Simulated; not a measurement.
# KVF₃: how its magnetic order melts

KVF₃ in the cubic space group Pm3̄m, with a = 4.131 Å. Exchange couplings were computed with PBEsol+U (a plane-wave cutoff of 420 eV and 4 × 8 × 8 k-points for the magnetic cell of 10 atoms), with U = 3.2 eV on V d, in the antiferromagnetic state. A classical Heisenberg model with these couplings (pairs out to 4.1 Å, 768 spins in a periodic cell) was then sampled by Monte Carlo. The order parameter is 1 when all spins follow the pattern of the state that the couplings come from.

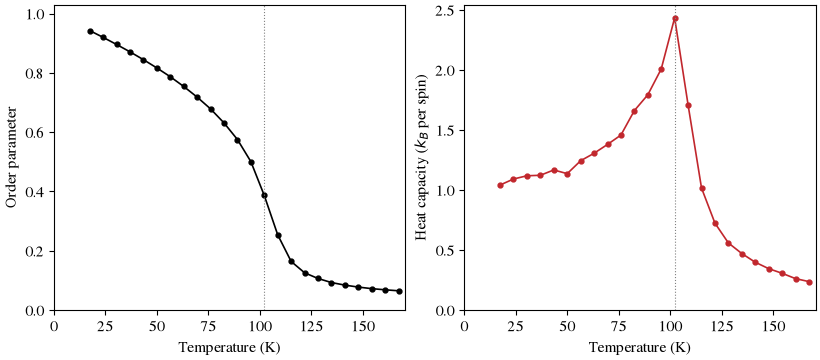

**Read the transition temperature off the plots.** The heat capacity is highest at 102 K, and the order parameter falls through one half at 96 K.

**Mean-field theory with the same couplings gives 146 K. How far is that from the simulation, and why?** It lies 42 % above the peak. Mean-field theory leaves out fluctuations; the small cell also moves the peak down by a few per cent.

The heat capacity tends to about 1 k_B per spin at low temperature, as it must for classical spins; real, quantum spins freeze out and it goes to zero. Whether the real crystal orders in this way isn't compared here.

The run (SCF, exchange couplings and bands, from a saved state, PBEsol+U, spin-polarised, KVF3, 10 atoms, k-mesh 4×8×8, cutoff 420 eV) took 3.6 min on 4 threads of Arm Neoverse V2, shared host. The earlier runs whose files it reads are not counted.
